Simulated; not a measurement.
# ¹³⁹La MAS NMR of LaF₃ at two fields

LaF₃ (space group I4/mmm, No. 139). The field gradients at the nuclei come from a PBE calculation by the program. ¹³⁹La has spin 7/2. Drawn is its central transition under fast spinning, to second order in the quadrupolar coupling, with 5.7 ppm of broadening; dotted lines mark the isotropic shift.

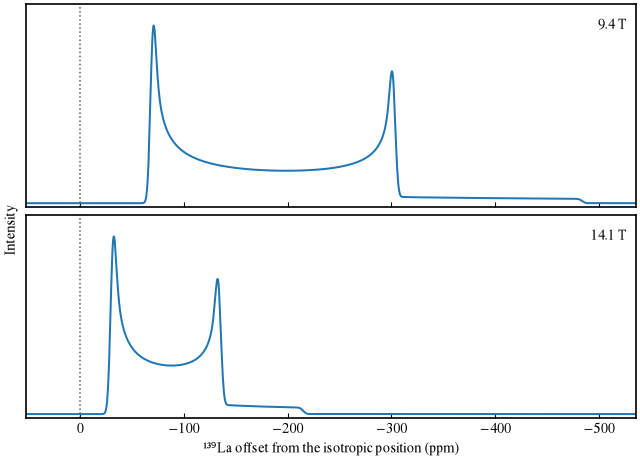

| site | neighbours | atoms in the computed cell | C_Q (MHz) | η |
| --- | --- | --- | --- | --- |
| La | 12 F at 2.50 to 2.67 Å | 1 | 15.69 | 0.00 |

The steps and horns of the line aren't separate sites; they belong to crystallites turned differently against the field. The second-order effect pulls the line to the right of its isotropic position, the centre of gravity of La by 193.5 ppm at 9.4 T and by 86.0 ppm at 14.1 T. In ppm it falls with the square of the field, so the width shrinks by the same factor, 2.2. NMR of LaF₃ has been measured on another structure (P3̄c1). A first run gave the cell a pressure of 11 GPa, so it stands for a compressed form.

Measured cost: 0.76 s on 2 threads of AMD EPYC 9R45 (Zen 5), shared host (SCF and fields at the nuclei, PBE, LaF3, 4 atoms, k-mesh 6×6×6, cutoff 420 eV).
